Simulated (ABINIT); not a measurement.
# Electron bands of MgTe

MgTe, cubic, space group Fm3̄m (No. 225); a = 5.945 Å. The bands below were computed with LDA in ABINIT (a plane-wave cutoff of 1034 eV). Dots are the computed points. Zero is the top of the valence band.

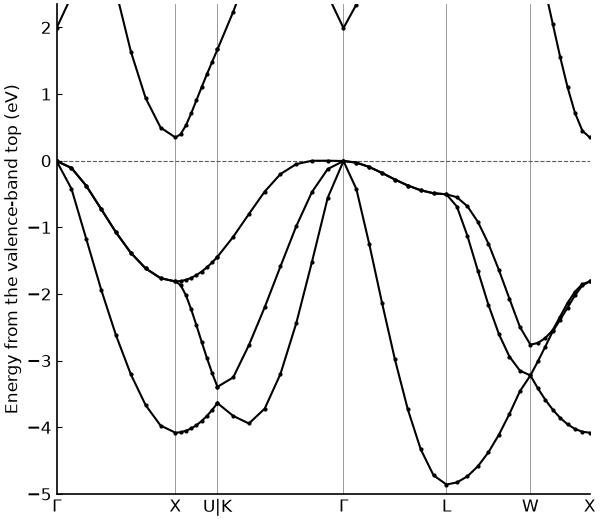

**Where on the path does the valence band peak?** Between Γ and K (about 13 % of the way from Γ).

**Where is the bottom of the conduction band?** At X.

**Is the gap on this path direct, and how large is it?** Indirect, 0.35 eV; the smallest vertical gap is 2.00 eV.

Spin–orbit coupling is left out; with Te in the crystal it would split and shift some of these bands, gaps included. MgTe normally takes another structure (P6₃mc).

Measured cost of this study's runs, whether or not they are used above (ABINIT, LDA, MgTe, 2 atoms, cutoff 38 Ha), all on 4 MPI ranks of Intel Xeon Platinum 8488C (Sapphire Rapids), shared host:

| run | k-mesh | wall time |
| --- | --- | --- |
| SCF | 6×6×6 | 9.7 s |
| bands | – | 14 s |

Each time is that of one step. Some steps read the files of earlier runs, which need not all be listed here.
